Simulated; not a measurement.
Run report: W, single-point calculation

- system: W (slab, 8 atoms in the cell)
- method: DFT, PBEsol, plane waves, PAW, no spin polarisation

The structure derives from an entry of the Crystallography Open Database. Figures and captions count atoms from 1; the log counts them from 0 in places.

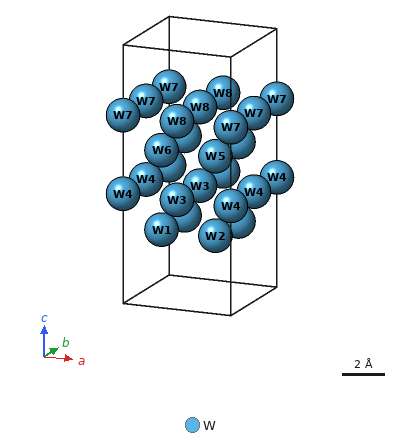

*The input geometry (spheres-only view of the 1 × 2 repeat of the cell, with the vacuum cut short, seen slightly off an axis; atoms are numbered from 1 in the order of the input). An atom can appear more than once, as a periodic image.*

## Input
```yaml
crystal:
  lattice:
    - [5.6540138486, 0.0, 0.0]
    - [0.0, 2.8270069243, 0.0]
    - [0.0, 0.0, 20.9969872999]
  atoms:
    - { symbol: W, position: [0.25, 0.5, 0.3571941009] }
    - { symbol: W, position: [0.75, 0.5, 0.3571941009] }
    - { symbol: W, position: [0.5, 0.0, 0.4523980336] }
    - { symbol: W, position: [0.0, 0.0, 0.4523980336] }
    - { symbol: W, position: [0.75, 0.5, 0.5464525546] }
    - { symbol: W, position: [0.25, 0.5, 0.5464525546] }
    - { symbol: W, position: [0.0, 0.0, 0.6394956867] }
    - { symbol: W, position: [0.5, 0.0, 0.6394956867] }
basis:
  ecutwfc: 420
kpoints:
  mp_grid: { grid: [6, 12, 1] }
hamiltonian:
  xc: pbesol
scf:
  occupations: { method: gaussian, width: 0.1 }
  convergence: { dr2_threshold: 1.0e-06 }
output:
  forces: true
  eigenvalues: true
efield:
  axis: 3
  dipole_correction: true
  ramp_width: 0.04
```

Machine: 4 threads of Intel Xeon @ 2.50GHz (Skylake/Cascade Lake), 189 GiB of memory available, shared host.

Launched with:
```bash
dft run input.yaml --threads 4 --pin off --max-ram 10240MiB --backend cpu --events-out ev --progress --plain --runs-dir out
```

## Output
```
Warning: scf.convergence.dr2_threshold = 1e-6 eV is looser than this run's default, which is 1e-7 eV or tighter. The error in the forces grows as the threshold's square root, so leave the key out unless less accurate forces are enough
Engine: dft, x86_64-unknown-linux-gnu
Pseudopotentials: kind: paw
Pseudopotential: W, paw, valence charge 14, recommended cutoff 420 eV (normal), W.paw
Functional definition: PBEsol
  exchange = pbesol_x
  correlation = pbesol_c
Crystal: 8 atoms, lattice volume = 335.615 Å³
Basis set: ecut = 420 eV, 6593 PW (Γ), exchange–correlation on 80×40×288 points (8 copies of the dense FFT grid, shifted against one another)
Bands: 68, of which v1, the nominal top of the filled ones, is band 56 counted from 1 (55 counted from 0)
Symmetry: 8 space group operations
Space group: P4mm (ITA 99), of the structure as read, at distance tolerance 6.9e-5 Å
k-points: 28 of 72
Non-local potential: W, projectors of the file, l = 0: 3, l = 1: 2, l = 2: 2, l = 3: 1
PAW form: soft (Blöchl's): semilocal exchange-correlation on the pseudo side does not see the compensation charge
PAW frozen core: W, regenerated for the run's functional, and the local potential with it (the file was generated under x = pbe(κ = 0.804, μ = 0.2195149727645171), c = pbe(β = 0.06672455060314922))
PAW one-centre angular grid: W, 590 points (default); XC on 64 Gauss nodes
Initial density: superposition of atomic densities (neutral atoms: chi_scale 0, normalization atom), corrected by the library's trained network
Initial wavefunctions: pseudopotential atomic-orbital guess
Functional: x = pbesol(κ = 0.804, μ = 0.12345679012345678), c = pbesol(β = 0.046)
SCF iter   1: F=—  HF=-82041.846366 eV  |F-HF|=—  |Δ(HF+E_count)|=         —  Δρ=1.76e-2  dr2=1.16e1  ethr=1.77e-3  p=0.004 e·Å  D=2.03e-3 V/Å  ΔV_dip=-0.04 eV  dr2_dipole=1.37e-2  V_vac-E_F(+/−)=4.84/4.88 eV  ⟨swp⟩=9.1  Hψ=9159  notcnv=0
efield: sawtooth ramp at fractional position 0.9783 (placed from the atoms, in the widest stretch of the axis that holds none; the zero of the levels goes with the place), width 0.0400; the density the first Hamiltonian is built on has a dipole p = 0.004 e·Å; the dipole correction subtracts the counter field D = 2.03e-3 V/Å, which shifts the + side's vacuum level by -0.04 eV against the − side's; the planar-averaged density in the ramp window peaks in size at 4.5e-6 e/Å³
preconditioner: auto → LDOS  [metal: Δε(μ)=0.027 eV  Ē_g=4.094 eV  σ=0.100 eV  W_gap=0.15  n_scr=52 (ndim 8)  ℏωp=14.0 eV  f_vac=0.526  D(μ)=8.51/eV (n_scr^D=40)  β→1.0]
SCF iter   2: F=—  HF=-82041.432115 eV  |F-HF|=—  |Δ(HF+E_count)|=   4.14e-1  Δρ=7.47e-3  dr2=9.16e-1  ethr=1.77e-3  p=0.006 e·Å  D=3.42e-3 V/Å  ΔV_dip=-0.07 eV  dr2_dipole=1.53e-2  V_vac-E_F(+/−)=4.77/4.84 eV  ⟨swp⟩=2.6  Hψ=2702  notcnv=0  defer=115
SCF iter   3: F=—  HF=-82041.385555 eV  |F-HF|=—  |Δ(HF+E_count)|=   4.66e-2  Δρ=1.55e-3  dr2=3.93e-2  ethr=8.18e-4  p=0.004 e·Å  D=2.06e-3 V/Å  ΔV_dip=-0.04 eV  dr2_dipole=1.65e-3  V_vac-E_F(+/−)=4.72/4.77 eV  ⟨swp⟩=2.0  Hψ=2268  notcnv=0  defer=119
SCF iter   4: F=—  HF=-82041.385970 eV  |F-HF|=—  |Δ(HF+E_count)|=   4.15e-4  Δρ=5.27e-4  dr2=3.89e-3  ethr=3.51e-5  p=0.005 e·Å  D=2.54e-3 V/Å  ΔV_dip=-0.05 eV  dr2_dipole=3.57e-4  V_vac-E_F(+/−)=4.72/4.78 eV  ⟨swp⟩=2.1  Hψ=2343  notcnv=0  defer=119
SCF iter   5: F=—  HF=-82041.385987 eV  |F-HF|=—  |Δ(HF+E_count)|=   1.66e-5  Δρ=2.47e-4  dr2=4.54e-4  ethr=3.47e-6  p=0.005 e·Å  D=2.56e-3 V/Å  ΔV_dip=-0.05 eV  dr2_dipole=7.51e-6  V_vac-E_F(+/−)=4.72/4.77 eV  ⟨swp⟩=2.1  Hψ=2481  notcnv=0  defer=119
SCF iter   6: F=—  HF=-82041.385832 eV  |F-HF|=—  |Δ(HF+E_count)|=   1.55e-4  Δρ=8.99e-5  dr2=8.61e-5  ethr=4.05e-7  p=0.005 e·Å  D=2.68e-3 V/Å  ΔV_dip=-0.06 eV  dr2_dipole=2.81e-7  V_vac-E_F(+/−)=4.72/4.77 eV  ⟨swp⟩=2.5  Hψ=2893  notcnv=0  defer=121
SCF iter   7: F=-82041.385834 eV  HF=-82041.385832 eV  |F-HF|=1.61e-6  |Δ(HF+E_count)|=   7.44e-7  Δρ=2.00e-5  dr2=8.33e-7  ethr=8.93e-10  p=0.005 e·Å  D=2.68e-3 V/Å  ΔV_dip=-0.06 eV  dr2_dipole=7.18e-9  V_vac-E_F(+/−)=4.72/4.77 eV  ⟨swp⟩=15.1  Hψ=11714  notcnv=0
the search or the solves at the SCF's close seem to have found levels that the self-consistency loop had missed (the run counts 2). By its estimate they hold under 1e-12 electrons; where the run keeps them, the occupations were computed again with them
SCF 1 converged in 7 iterations: F = -82041.385834 eV  dr2 = 8.33e-7
  greatest PAW one-centre occupation: 1.000 electrons in one spin orbital (limit 2), on the W atom at site 1 (counted from 0), in its partial waves of l = 0
```

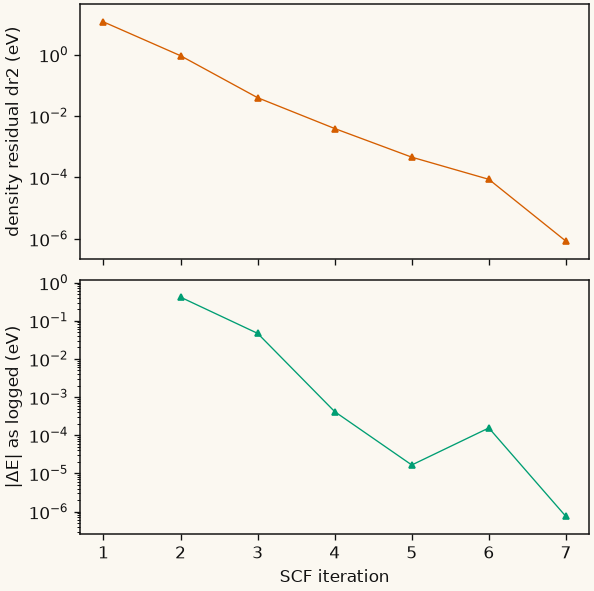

*Convergence of the self-consistent field: density residual dr2 and size of the energy change against the SCF iteration.*

The residual falls at every step.

```
SCF converged after 7 iterations
Free energy (F): -82041.385834 eV
Harris-Foulkes:  -82041.385832 eV  (|F-HF|=1.61e-6)
Internal energy: -82041.331676 eV  (E = F + TS)
E sigma→0 (E₀):  -82041.358755 eV
Entropy (-TS):   -0.054158 eV (-6.770 meV/atom)
Fermi energy:    5.541670 eV
Dipole field:    D = 0.002589 V/Å  (p = 0.004801 e·Å, saw-weighted, corrected)
Work function:   Φ+ = 4.7173 eV   Φ− = 4.7717 eV
Levels:          The Fermi level and band energies are counted from a zero that moves with the ramp; work functions are not
--- Per-component energies (eV) ---
  E_band       = -2496.869227
  E_kinetic    = 3583.195930
  E_local      = -103376.611631  (includes V_loc(G=0)·N_el)
  E_nonlocal   = 35.624500
  E_hartree    = 50084.745405
  E_xc         = -2107.576447
  E_vxc        = -1890.806410  (∫ρ·V_xc dr)
  E_paw        = -67489.578568  (= ΣΔE_a)
  E_vpaw       = -1017.863041  (= ΣTr[D̂ρ^β])
  E_aug_tail   = -0.000545  (compensation charges beyond the density's cutoff)
  E_efield     = 0.000006  (sawtooth field / dipole correction)
  E_vefield    = -0.003276  (∫n·V_field dr)
  E_ewald      = 37227.095338
  E_core_change = 1.774337  (= ΣΔE_core)
  E_smearing   = -0.054158  (= −TS)
  E_closure    = 0.000000  (closes the sum)
  Σ components = -82041.385834   (vs F -82041.385834, Δ=0.00e0)
--- Forces (eV/Å), atoms counted from 1 ---
  atom   1  W      0.00000000     0.00000000     0.28439532
  atom   2  W      0.00000000     0.00000000     0.28439532
  atom   3  W     -0.00000000     0.00000000    -0.28504173
  atom   4  W     -0.00000000     0.00000000    -0.28504173
  atom   5  W      0.00000000     0.00000000     0.00161262
  atom   6  W      0.00000000    -0.00000000     0.00161262
  atom   7  W     -0.00000000    -0.00000000    -0.00090082
  atom   8  W     -0.00000000    -0.00000000    -0.00090082
  max |Σ_I F_I| component: 1.31e-4 eV/Å
--- Band table (eV; the first three rows and the last of 28) ---
  k-point 0: bands = ["-68.2648", "-68.2207", "-68.1984", "-68.1526", "-67.9150", "-67.8566", "-67.8087", "-67.7957", "-32.9001", "-32.8923", "-32.8363", "-32.7632", "-32.7560", "-32.6988", "-32.3431", "-32.2940", "-32.2402", "-32.1529", "-32.1529", "-32.1002", "-32.1002", "-32.0436", "-31.9876", "-31.8891", "-31.8690", "-31.8690", "-31.8526", "-31.7764", "-31.7527", "-31.7266", "-31.6494", "-31.6494", "-3.0080", "-1.3394", "0.0607", "0.1669", "0.1750", "0.1873", "1.0612", "1.4333", "1.4513", "1.9600", "3.2389", "3.8239", "3.8595", "3.9723", "3.9875", "4.4830", "4.5179", "4.5427", "4.5608", "4.9858", "4.9942", "5.0373", "5.2685", "5.2685", "5.9736", "5.9824", "6.1016", "6.1126", "6.4217", "6.4470", "6.4470", "7.3520", "7.9377", "8.2782", "8.2970", "8.3199"]
  k-point 1: bands = ["-68.2618", "-68.2181", "-68.1954", "-68.1500", "-67.9115", "-67.8539", "-67.8075", "-67.7930", "-32.8853", "-32.8761", "-32.8211", "-32.7565", "-32.7505", "-32.6998", "-32.3487", "-32.2984", "-32.2950", "-32.1914", "-32.1454", "-32.1051", "-32.0936", "-32.0857", "-32.0333", "-31.9343", "-31.8945", "-31.8653", "-31.8587", "-31.8130", "-31.7652", "-31.7313", "-31.6896", "-31.6514", "-2.8086", "-1.1682", "0.2345", "0.3385", "0.3687", "0.3799", "1.2110", "1.5897", "1.6068", "2.0824", "3.3147", "3.5674", "3.5683", "3.8136", "3.8151", "4.3711", "4.4765", "4.5084", "4.6145", "4.8573", "4.9236", "4.9648", "5.3199", "5.3886", "5.7725", "5.8184", "6.0661", "6.3633", "6.4776", "6.4820", "6.4931", "7.1358", "7.7193", "7.7397", "7.7735", "7.9076"]
  k-point 2: bands = ["-68.2538", "-68.2110", "-68.1870", "-68.1428", "-67.9016", "-67.8466", "-67.8043", "-67.7856", "-32.8451", "-32.8309", "-32.7806", "-32.7394", "-32.7380", "-32.7080", "-32.4247", "-32.3712", "-32.3186", "-32.3110", "-32.1909", "-32.1412", "-32.1365", "-32.1250", "-32.0749", "-32.0559", "-31.9428", "-31.8853", "-31.8842", "-31.8586", "-31.8549", "-31.7834", "-31.7204", "-31.6577", "-2.2493", "-0.7304", "0.6538", "0.7088", "0.8558", "0.8621", "1.6783", "1.7557", "1.7703", "2.5133", "2.9441", "2.9673", "3.5320", "3.7043", "3.7081", "4.0488", "4.0862", "4.1063", "4.5140", "4.9128", "5.1941", "5.2217", "5.2895", "5.4451", "5.8644", "5.8965", "5.9274", "6.1073", "6.2145", "6.5906", "6.5941", "6.6241", "7.2482", "7.7280", "7.7671", "7.7945"]
  k-point 27: bands = ["-68.2012", "-68.2012", "-68.1330", "-68.1330", "-67.8365", "-67.8365", "-67.7755", "-67.7755", "-32.7968", "-32.7968", "-32.7692", "-32.7692", "-32.7304", "-32.7304", "-32.7194", "-32.7194", "-32.4299", "-32.4299", "-32.3761", "-32.3761", "-32.3023", "-32.3023", "-32.2548", "-32.2548", "-32.0452", "-32.0452", "-31.9876", "-31.9876", "-31.9323", "-31.9323", "-31.9088", "-31.9088", "1.1705", "1.1705", "1.1787", "1.1787", "1.5981", "1.5981", "1.6016", "1.6016", "2.5616", "2.5616", "2.5948", "2.5948", "2.9522", "2.9522", "2.9647", "2.9647", "4.5969", "4.5969", "4.6124", "4.6124", "5.5768", "5.5768", "5.5809", "5.5809", "6.3706", "6.3706", "6.4002", "6.4002", "6.7466", "6.7466", "6.7708", "6.7708", "8.3500", "8.3500", "8.3605", "8.3605"]
```

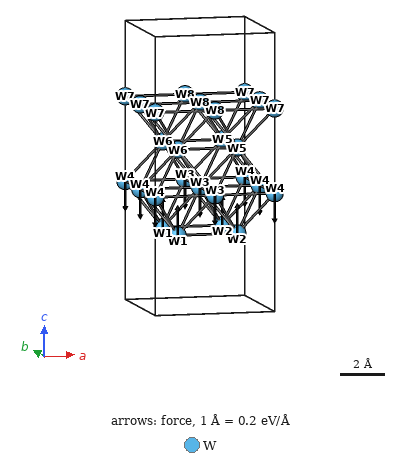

*Forces on the atoms as black arrows (ball-and-stick view of the 1 × 2 repeat of the cell, with the vacuum cut short, seen slightly off an axis; atoms are numbered from 1 in the order of the input); the smallest are left out.*

The largest act on W1, W2, W3, W4 (0.29 eV/Å). The geometry is not a stationary point of this energy.

## Key numbers

```tsv
quantity	value
outcome	converged
electrons treated	112
free energy	−82041.3858 eV
Fermi energy	5.542 eV
gap on the k-point mesh	none (metallic)
largest force (length of the vector)	0.285 eV/Å
wall time	28 s (CPU time 1.8 min)
peak memory	1 GiB
```

Settings chosen away from the usual ones: scf.convergence.dr2_threshold set to 1e-06. The program warns: the SCF threshold is loose for the printed forces. Spin–orbit coupling is left out, which matters for W.
